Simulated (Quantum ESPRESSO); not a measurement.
# Energy mapping worked by hand: MnSe

Aim: get Heisenberg couplings of MnSe from the energies of collinear orders, with pencil and paper, and test them on an order left out of the fit.

Main program and level: Quantum ESPRESSO 7.5; PBE with U = 4 eV on Mn d (ortho-atomic projectors); plane waves with GBRV 1.5 PBE potentials, no spin-orbit coupling.

The database entry behind the starting cell differs from later determinations by our own check (about 0.4 % short), so it need not match the best structure at ambient conditions.

## Step 1: Set-up

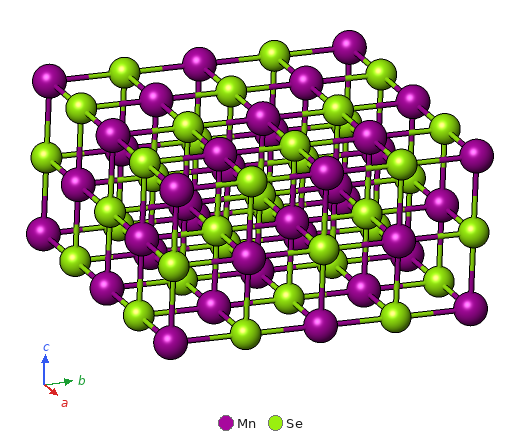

The cell as given, slightly off an axis (manganese purple, selenium green). 2×2×1 cells are drawn. This picture shows the conventional cell, with its axes. Some periodic images of atoms are drawn too.

The cell comes from the Crystallography Open Database.

## Step 2: The parallel order

All energies count from this run.

The input, pw.in:

```
&CONTROL
  calculation = 'scf'
  prefix = 'pwscf'
  outdir = './tmp'
  pseudo_dir = './pseudo'
  disk_io = 'nowf'
/
&SYSTEM
  ibrav = 0
  celldm(1) = 8
  nat = 2
  ntyp = 2
  ecutwfc = 40
  ecutrho = 280
  nbnd = 19
  occupations = 'smearing'
  smearing = 'fd'
  degauss = 0.00367493
  nspin = 2
  starting_magnetization(1) = 0.3
  starting_magnetization(2) = 0
/
&ELECTRONS
  conv_thr = 4d-09
  electron_maxstep = 150
  mixing_beta = 0.3
/
ATOMIC_SPECIES
Mn     54.9380 mn_pbe_v1.5.uspp.F.UPF
Se     78.9710 se_pbe_v1.uspp.F.UPF
CELL_PARAMETERS alat
   0.0000000000000    0.6425068823728    0.6425068823728
   0.6425068823728    0.0000000000000    0.6425068823728
   0.6425068823728    0.6425068823728    0.0000000000000
ATOMIC_POSITIONS crystal
Mn      0.0000000000    0.0000000000    0.0000000000
Se      0.5000000000    0.5000000000    0.5000000000
K_POINTS automatic
8 8 8 0 0 0
HUBBARD {ortho-atomic}
U Mn-3d 4.0000
```

Started as:

```console
$ OMP_NUM_THREADS=1 mpirun -n 4 pw.x -nk 4 -in pw.in > pw.out
```

Output:

```text
Program PWSCF v.7.5 starts
     [... lines left out ...]
     number of atoms/cell      =            2
     [... lines left out ...]
     number of electrons       =        21.00
     number of Kohn-Sham states=           19
     kinetic-energy cutoff     =      40.0000  Ry
     charge density cutoff     =     280.0000  Ry
     scf convergence threshold =      4.0E-09
     [... lines left out ...]
     48 Sym. Ops., with inversion, found
     [... lines left out ...]
     number of k points=    29  Fermi-Dirac smearing, width (Ry)=  0.0037
     [... lines left out ...]
     iteration # 11     ecut=    40.00 Ry     beta= 0.30
     [... lines left out ...]
     Magnetic moment per site  (integrated on atomic sphere of radius R)
     atom   1 (R=0.265)  charge= 13.2971  magn=  4.5702
     atom   2 (R=0.265)  charge=  4.4181  magn=  0.0825
     [... lines left out ...]
     Tr[ns(  1)] (up, down, total) =   4.97550  0.26170  5.23720
     [... lines left out ...]
     the Fermi energy is     9.7718 ev
!    total energy              =    -254.80904568 Ry
     estimated scf accuracy    <          3.9E-09 Ry
     smearing contrib. (-TS)   =      -0.00004595 Ry
     [... lines left out ...]
     total magnetization       =     5.00 Bohr mag/cell
     absolute magnetization    =     5.00 Bohr mag/cell
     convergence has been achieved in  11 iterations
   JOB DONE.
```

Elapsed: 7.1 s, on 4 MPI ranks of Intel Xeon Platinum 8488C (Sapphire Rapids), shared host; peak memory 0.36 GiB; 28 s of CPU time.

Spin moment in the atom's sphere by atom:

```csv
atom,spin moment in the atom's sphere (μB)
Mn1,4.57
Se2,0.08
```

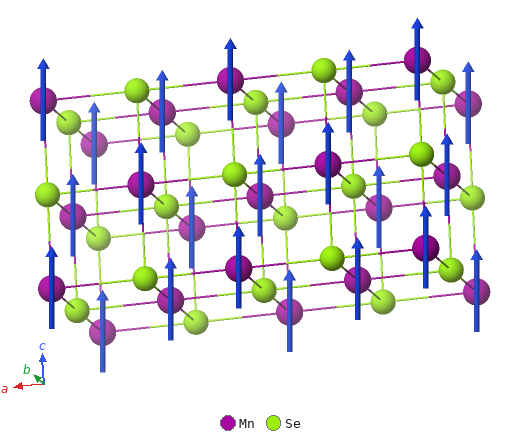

Spin moment in the atom's sphere as arrows, the longest 4.57 μB. Up and down stand for the sign. Arrows give size and sign along the axis of quantisation, drawn up and down the page. 2×1×1 conventional cells are drawn. Some periodic images of atoms are drawn too.

This step gave:

```
smearing term TS       : 6.25e-4 eV
magnetization          : 5 μB
absolute magnetization : 5 μB
final state            : ferromagnetic
```

## Step 3: The orders used for the fit

The other orders were run with the same settings, on meshes that hold the same points. Free energies are divided by the number of Mn atoms; q is in fractions of the reciprocal vectors of the first run's cell.

```csv
order,atoms,mesh,free energy (eV),eV per Mn,largest moment (μB)
F +,2,8×8×8,-3466.8537,-3466.8537,4.57
"AF q=(0,1/2,1/2) +-",4,8×4×8,-6933.7344,-3466.8672,4.54
```

## Step 4: Counting neighbours

With E = −Σ J e_i·e_j over ordered pairs of unit vectors, turning a neighbour from parallel to opposed costs 2J a Mn atom. So an order lies 2 Σ n J over the parallel one, n being the opposed neighbours in each shell.

```csv
shell,distance (Å),neighbours,"opposed in AF q=(0,1/2,1/2) +-","opposed in AF q=(0,0,1/2) +-"
J1,3.85,12,8,6
J2,5.44,6,0,6
```

Only J1 is kept, as an effective coupling that takes up all reversed shells.

## Step 5: Solving

```
2 × 8 × J1 = -13.5 meV    (AF q=(0,1/2,1/2) +-)
J1 = -0.84 meV
```

## Step 6: The test

The couplings now give the orders that were left out:

```
2 × 6 × (-0.84) = -10.1 meV    (AF q=(0,0,1/2) +-)
```

The runs themselves:

```csv
order,atoms,mesh,free energy (eV),eV per Mn,largest moment (μB),over the parallel order (meV),foretold (meV)
"AF q=(0,0,1/2) +-",4,8×8×4,-6933.7933,-3466.8966,4.48,-43.0,-10.1
```

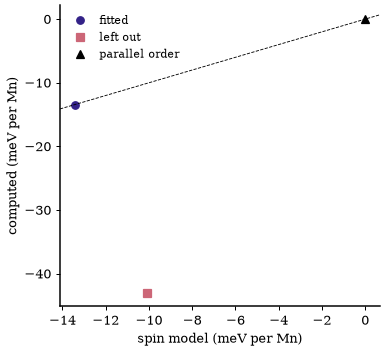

Computed energies of the orders against the model; the dashed line marks agreement.

## Step 7: One more shell

One way to take up the miss is the next shell. Both differences then fix both couplings, and no order is left for a test.

```
2 × 8 × J1 = -13.5 meV    (AF q=(0,1/2,1/2) +-)
2 × 6 × J1 + 2 × 6 × J2 = -43.0 meV    (AF q=(0,0,1/2) +-)
J1 = -0.84 meV
J2 = -2.74 meV
```

## Step 8: What came out

- effective J1 (Mn–Mn at 3.85 Å): -0.84 meV
- largest miss on the orders left out: 33 meV
- J1 with two shells: -0.84 meV
- J2 with two shells: -2.74 meV

**Reading.** The model misses the order left out by 33 meV, 77 % of the largest energy difference, so it fails: these couplings alone don't describe the crystal. With the next shell added the couplings are J1 = -0.84 and J2 = -2.74 meV, untested. The largest moment changes by 2.0 % between the orders. Shells that were dropped are folded into the couplings or show in the miss.

[Logs and program files are shortened in this print: banners, set-up blocks, solver, clock and traceback lines can be left out without a mark of their own.]

[Logs are printed without paths, hosts, clocks, repeated set-up lines and the standing remarks that a program may print on its own settings, such as how far it seeks lower states.]

[Hosts, paths, dates, database ids (printed as entryN), source tags and the programs' standing remarks are cut or masked in the printed files.]

[Where a cell is said to come from a database of computed structures, the database is the Materials Project.]
